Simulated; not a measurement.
## Single-point calculation, with input and output: PtSe$_{2}$

- system: PtSe$_{2}$ (P-3m1, 3 atoms in the cell)
- method: DFT, PBE, plane waves, PAW, no spin polarisation

The structure derives from an entry of the Crystallography Open Database. The geometry comes from this level: r2scan-rvv10 (a point of a series of strains). It belongs to a series of runs on one base structure; here: hydrostatic strain +1.2%. Figures and captions count atoms from 1; the log counts them from 0 in places.

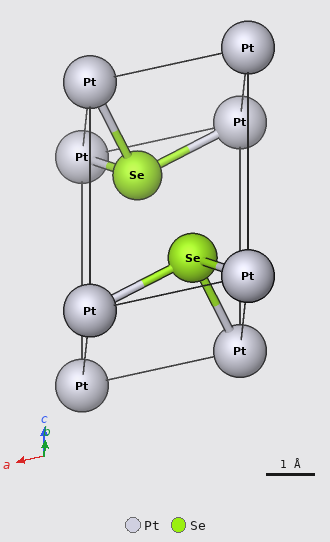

Fig. 1: The structure (ball-and-stick view of the cell of the calculation, seen at an oblique angle). Near neighbours in the crystal (not all of them lie inside the picture): Pt has 6 Se at 2.53 Å; Se has 3 Pt at 2.53 Å.

## Input
```yaml
crystal:
  lattice:
    - [3.7722852866, 0.0, 0.0]
    - [-1.8861426433, 3.2668948885, 0.0]
    - [0.0, 0.0, 5.3387746858]
  atoms:
    - { symbol: Pt, position: [0.0, 0.0, 0.0] }
    - { symbol: Se, position: [0.3333333333, 0.6666666667, 0.2398864153] }
    - { symbol: Se, position: [0.6666666667, 0.3333333333, 0.7601135847] }
kpoints:
  mp_grid: { grid: [12, 12, 6] }
  band_path:
    path:
      - [0.0, 0.0, 0.0]
      - [0.5, 0.0, 0.0]
      - [0.3333333333, 0.3333333333, 0.0]
      - [0.0, 0.0, 0.5]
      - [0.5, 0.0, 0.5]
      - [0.3333333333, 0.3333333333, 0.5]
      - [0.0, 0.25, 0.3333333333]
      - [0.0, 0.282552, 0.292969]
    npoints: 1
hamiltonian:
  xc: pbe
scf:
  occupations: { method: fermi_dirac, width: 0.02 }
  n_extra_bands: 4
output:
  forces: true
  stress: true
  eigenvalues: true
```

Hardware: 4 threads of Arm Neoverse N1, 16 GiB of memory available, shared host.

Launched with:
```bash
dft run input.yaml --threads 4 --pin off --max-ram 3686MiB --backend cpu --events-out ev --progress --plain --runs-dir out
```

## What the program printed
```
scf.n_extra_bands = 4 over 25 filled bands (N_el = 50.0): the run solves 29 bands
Engine: dft, aarch64-unknown-linux-gnu
Pseudopotentials: kind: paw
Pseudopotential: Pt, paw, valence charge 18, recommended cutoff 420 eV (normal), Pt.paw
Pseudopotential: Se, paw, valence charge 16, recommended cutoff 420 eV (normal), Se.paw
Functional definition: PBE
  parameter kappa = 0.804
  parameter beta = 0.06672455060314922
  exchange = pbe_x(kappa = kappa, mu = beta*pi^2/3)
  correlation = pbe_c(beta = beta)
Crystal: 3 atoms, lattice volume = 65.793 Å³
Basis set: ecut = 420 eV, 1277 PW (Γ), exchange–correlation on 54×54×72 points (8 copies of the dense FFT grid, shifted against one another)
Bands: 29, of which v1, the nominal top of the filled ones, is band 25 counted from 1 (24 counted from 0)
Symmetry: 12 space group operations
Space group: P-3m1 (ITA 164), of the structure as read, at distance tolerance 4.0e-5 Å
k-points: 100 of 864
Non-local potential: Pt, projectors of the file, l = 0: 3, l = 1: 2, l = 2: 2, l = 3: 1
Non-local potential: Se, projectors of the file, l = 0: 2, l = 1: 2, l = 2: 3, l = 3: 1
PAW form: soft (Blöchl's): semilocal exchange-correlation on the pseudo side does not see the compensation charge
PAW one-centre angular grid: Pt, 590 points (default); XC on 64 Gauss nodes
PAW one-centre angular grid: Se, 590 points (default); XC on 64 Gauss nodes
Initial density: superposition of atomic densities (neutral atoms: chi_scale 0, normalization atom), corrected by the library's trained network
Initial wavefunctions: pseudopotential atomic-orbital guess
Functional: x = pbe(κ = 0.804, μ = 0.2195149727645171), c = pbe(β = 0.06672455060314922)
SCF iter   1: F=—  HF=-23462.339095 eV  |F-HF|=—  |Δ(HF+E_count)|=         —  Δρ=3.05e-3  dr2=5.37e-3  ethr=1.77e-3  ⟨swp⟩=6.1  Hψ=11027  notcnv=0
preconditioner: auto → Kerker (q_TF=auto, 2.606 Å⁻¹)  [metal: Δε(μ)=0.042 eV  Ē_g=9.019 eV  σ=0.020 eV  W_gap=0.48  n_scr=22 (ndim 8)  ℏωp=21.5 eV  f_vac=0.068  D(μ)=0.38/eV (n_scr^D=0)]
SCF iter   2: F=—  HF=-23462.340300 eV  |F-HF|=—  |Δ(HF+E_count)|=   1.20e-3  Δρ=1.20e-3  dr2=9.98e-4  ethr=1.07e-5  ⟨swp⟩=2.0  Hψ=5171  notcnv=0
SCF iter   3: F=—  HF=-23462.340486 eV  |F-HF|=—  |Δ(HF+E_count)|=   1.86e-4  Δρ=6.71e-4  dr2=4.91e-4  ethr=2.00e-6  ⟨swp⟩=1.9  Hψ=3048  notcnv=0
SCF iter   4: F=—  HF=-23462.340533 eV  |F-HF|=—  |Δ(HF+E_count)|=   4.71e-5  Δρ=3.33e-4  dr2=1.40e-4  ethr=9.83e-7  ⟨swp⟩=2.3  Hψ=4329  notcnv=0
SCF iter   5: F=—  HF=-23462.340519 eV  |F-HF|=—  |Δ(HF+E_count)|=   1.38e-5  Δρ=1.03e-4  dr2=2.73e-5  ethr=2.81e-7  ⟨swp⟩=2.0  Hψ=4858  notcnv=0
SCF iter   6: F=—  HF=-23462.340531 eV  |F-HF|=—  |Δ(HF+E_count)|=   1.15e-5  Δρ=3.25e-5  dr2=1.88e-6  ethr=5.46e-8  ⟨swp⟩=2.0  Hψ=3799  notcnv=0
SCF iter   7: F=—  HF=-23462.340532 eV  |F-HF|=—  |Δ(HF+E_count)|=   1.42e-6  Δρ=1.07e-5  dr2=1.33e-7  ethr=3.76e-9  ⟨swp⟩=2.0  Hψ=3958  notcnv=0
SCF iter   8: F=-23462.340532 eV  HF=-23462.340532 eV  |F-HF|=1.91e-8  |Δ(HF+E_count)|=   2.33e-7  Δρ=4.01e-6  dr2=1.59e-8  ethr=2.00e-10  ⟨swp⟩=5.0  Hψ=10720  notcnv=0
SCF 1 converged in 8 iterations: F = -23462.340532 eV  dr2 = 1.59e-8
  greatest PAW one-centre occupation: 1.000 electrons in one spin orbital (limit 2), on the Pt atom at site 0 (counted from 0), in its partial waves of l = 0
```

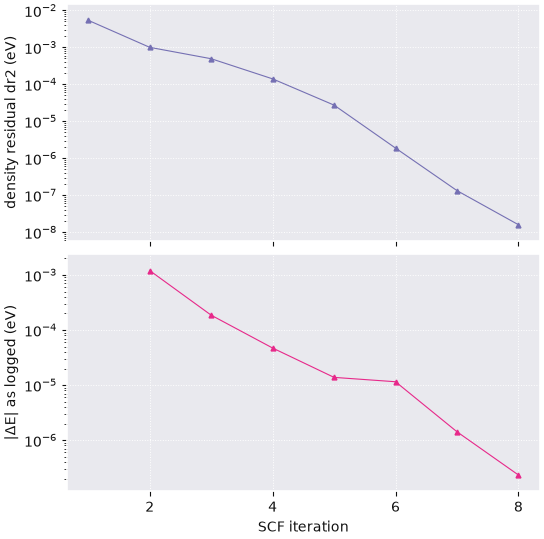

Fig. 2: Convergence of the self-consistent field: density residual dr2 and size of the energy change against the SCF iteration. The residual falls at every step.

```
NSCF: frozen V_eff on 8 k-points
SCF converged after 8 iterations
Free energy (F): -23462.340532 eV
Harris-Foulkes:  -23462.340532 eV  (|F-HF|=1.91e-8)
Internal energy: -23462.339880 eV  (E = F + TS)
E sigma→0 (E₀):  -23462.340206 eV
Entropy (-TS):   -0.000653 eV (-0.218 meV/atom)
Fermi energy:    11.880955 eV
--- Per-component energies (eV) ---
  E_band       = -1022.946350
  E_kinetic    = 873.173670
  E_local      = -7244.883981  (includes V_loc(G=0)·N_el)
  E_nonlocal   = -990.558302
  E_hartree    = 3345.773995
  E_xc         = -469.950340
  E_vxc        = -498.904839  (∫ρ·V_xc dr)
  E_paw        = -13277.876957  (= ΣΔE_a)
  E_vpaw       = 146.678347  (= ΣTr[D̂ρ^β])
  E_aug_tail   = -0.001022  (compensation charges beyond the density's cutoff)
  E_ewald      = -5698.016943
  E_smearing   = -0.000653  (= −TS)
  E_closure    = 0.000000  (closes the sum)
  Σ components = -23462.340532   (vs F -23462.340532, Δ=0.00e0)
--- Forces (eV/Å), atoms counted from 1 ---
  atom   1  Pt    -0.00000000     0.00000000     0.00000000
  atom   2  Se     0.00000000    -0.00000000     0.13519843
  atom   3  Se    -0.00000000     0.00000000    -0.13519843
  max |Σ_I F_I| component: 2.78e-17 eV/Å
--- Stress (GPa, compression-positive) ---
        1.418409      -0.000000      -0.000000
       -0.000000       1.418409      -0.000000
       -0.000000      -0.000000       1.716008
  P = ⅓ Tr σ = 1.5176 GPa (15.176 kbar)
--- Band table (eV; the first three rows and the last of 100) ---
  k-point 0: bands = ["-87.5669", "-41.8068", "-41.8068", "-41.7097", "-36.5831", "-36.5831", "-36.5814", "-36.5814", "-36.5601", "-36.5601", "-36.5566", "-36.5566", "-36.5491", "-36.5487", "-3.3934", "-1.0196", "5.1514", "5.6847", "5.6847", "8.0241", "8.0241", "9.3853", "10.8035", "10.8035", "11.9487", "13.4136", "13.4136", "15.6938", "15.7678"]
  k-point 1: bands = ["-87.5669", "-41.8068", "-41.8068", "-41.7097", "-36.5831", "-36.5831", "-36.5814", "-36.5814", "-36.5600", "-36.5600", "-36.5567", "-36.5567", "-36.5491", "-36.5488", "-3.3201", "-1.1836", "5.4318", "5.6925", "5.6925", "8.0196", "8.0196", "9.3710", "10.7286", "10.7286", "11.4040", "13.5488", "13.5488", "15.8971", "16.2800"]
  k-point 2: bands = ["-87.5669", "-41.8068", "-41.8068", "-41.7097", "-36.5831", "-36.5831", "-36.5814", "-36.5814", "-36.5597", "-36.5597", "-36.5570", "-36.5570", "-36.5491", "-36.5488", "-3.1403", "-1.5301", "5.7085", "5.7085", "6.0732", "8.0109", "8.0109", "9.2911", "10.4749", "10.5914", "10.5914", "13.8196", "13.8196", "16.3133", "17.2219"]
  k-point 99: bands = ["-87.5667", "-41.8127", "-41.8127", "-41.7091", "-36.5827", "-36.5824", "-36.5824", "-36.5813", "-36.5596", "-36.5581", "-36.5581", "-36.5576", "-36.5486", "-36.5486", "-1.5890", "-1.5890", "5.7276", "5.8086", "5.8086", "7.4849", "7.4849", "8.1114", "8.3386", "9.5161", "9.5161", "13.5243", "13.5243", "17.9883", "18.8858"]
```

## File bands.tsv
```
# k_distance	band_0	band_1	band_2	band_3	band_4	band_5	band_6	band_7	band_8	band_9	band_10	band_11	band_12	band_13	band_14	band_15	band_16	band_17	band_18	band_19	band_20	band_21	band_22	band_23	band_24	band_25	band_26	band_27	band_28
# fermi_ev = 11.880955
# lock_threshold_ev = 1e-6
# [0, 0, 0] at k_distance = 0.000000
# [0.5, 0, 0] at k_distance = 0.961645
# [0.3333333333, 0.3333333333, 0] at k_distance = 1.516851
# [0, 0, 0.5] at k_distance = 2.773547
# [0.5, 0, 0.5] at k_distance = 3.735192
# [0.3333333333, 0.3333333333, 0.5] at k_distance = 4.290398
# [0, 0.25, 0.3333333333] at k_distance = 5.050607
# [0, 0.282552, 0.292969] at k_distance = 5.129197
# levels_relative_to = fermi_ev
# free_energy_ev = -23462.340532
# largest_residual_norms_ev = 1.904e-3 1.058e-3 1.440e-3 1.327e-3 3.835e-4 3.811e-4 5.293e-4 5.238e-4 3.873e-4 6.581e-4 4.158e-4 7.025e-4 3.877e-4 4.233e-4 5.654e-4 6.310e-4 9.179e-4 1.049e-3 1.616e-3 8.413e-4 1.054e-3 7.473e-4 1.324e-3 1.282e-3 1.231e-3 1.600e-3 1.982e-3 8.634e-4 1.520e-3
0.000000	-99.447815	-53.687751	-53.687751	-53.590646	-48.464062	-48.464062	-48.462363	-48.462363	-48.441029	-48.441029	-48.437506	-48.437506	-48.430056	-48.429697	-15.274372	-12.900546	-6.729520	-6.196291	-6.196291	-3.856853	-3.856853	-2.495689	-1.077418	-1.077418	0.067772	1.532693	1.532693	3.812869	3.886796
0.961645	-99.447656	-53.695996	-53.690096	-53.590106	-48.464172	-48.463268	-48.462679	-48.462606	-48.440647	-48.439510	-48.438487	-48.438389	-48.429724	-48.429649	-13.603802	-13.584370	-7.036558	-5.605016	-5.050613	-4.252971	-3.380523	-3.326297	-3.308711	-3.265522	-2.916797	0.732436	2.057511	4.444182	5.648715
1.516851	-99.447632	-53.693687	-53.693687	-53.590028	-48.463854	-48.463323	-48.463323	-48.462126	-48.441451	-48.438964	-48.438964	-48.437717	-48.429658	-48.429658	-13.485670	-13.485670	-6.550926	-5.835770	-5.835770	-4.558677	-4.558677	-3.611428	-2.743607	-1.838019	-1.838019	0.071969	0.071969	4.128484	7.527625
2.773547	-99.447816	-53.687769	-53.687769	-53.590669	-48.464017	-48.464017	-48.462392	-48.462392	-48.440467	-48.440467	-48.438091	-48.438091	-48.429997	-48.429759	-14.902251	-13.607194	-6.164435	-6.164435	-5.404567	-3.874150	-3.874150	-2.723887	-1.809572	-1.353342	-1.353342	2.076978	2.076978	4.699082	5.808714
3.735192	-99.447654	-53.695977	-53.690084	-53.590100	-48.464057	-48.463411	-48.462771	-48.462499	-48.440321	-48.439228	-48.438834	-48.438724	-48.429688	-48.429576	-13.717235	-13.404251	-7.274161	-5.731042	-5.376362	-4.786729	-3.400169	-3.388425	-3.111989	-2.816538	-1.526525	1.129939	1.364223	4.163492	4.844528
4.290398	-99.447634	-53.693678	-53.693678	-53.590031	-48.463676	-48.463315	-48.463315	-48.462293	-48.440591	-48.439052	-48.439052	-48.438587	-48.429577	-48.429577	-13.469958	-13.469958	-6.153336	-6.072306	-6.072306	-4.396037	-4.396037	-3.769597	-3.542326	-2.364903	-2.364903	1.643379	1.643379	6.107296	7.004891
5.050607	-99.447736	-53.691869	-53.688914	-53.590387	-48.463733	-48.463382	-48.463256	-48.462446	-48.440285	-48.439658	-48.439158	-48.437950	-48.429830	-48.429709	-14.461306	-13.388620	-6.482510	-5.887843	-5.556147	-4.744112	-4.086480	-3.290183	-1.536398	-1.383395	-0.617393	0.009537	1.042862	4.051739	5.889007
5.129197	-99.447719	-53.692707	-53.689151	-53.590330	-48.463671	-48.463459	-48.463221	-48.462456	-48.440237	-48.439769	-48.439098	-48.437940	-48.429808	-48.429692	-14.376020	-13.327043	-6.529904	-5.838692	-5.688286	-4.762872	-4.061637	-3.345720	-1.742501	-1.586560	-0.496830	-0.177797	1.092593	3.943754	5.725724
```

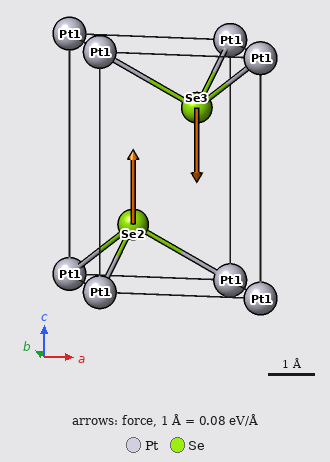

Fig. 3: Forces on the atoms as orange arrows (ball-and-stick view of the cell of the calculation, seen slightly off an axis; atoms are numbered from 1 in the order of the input). The largest act on Se2, Se3 (0.14 eV/Å). The geometry is not a stationary point of this energy.

## Summary

| quantity | value |
| --- | --- |
| outcome | converged |
| space group (tolerance 0.01 Å) | P-3m1 (164) |
| electrons treated | 50 |
| free energy | −23462.3405 eV |
| Fermi energy | 11.881 eV |
| band gap | none (metallic) |
| pressure | 1.52 GPa |
| largest force (length of the vector) | 0.135 eV/Å |
| wall time | 5.4 s (CPU time 20 s) |
| peak memory | 0.45 GiB |

## Remarks

Spin–orbit coupling is left out, which matters for Pt.
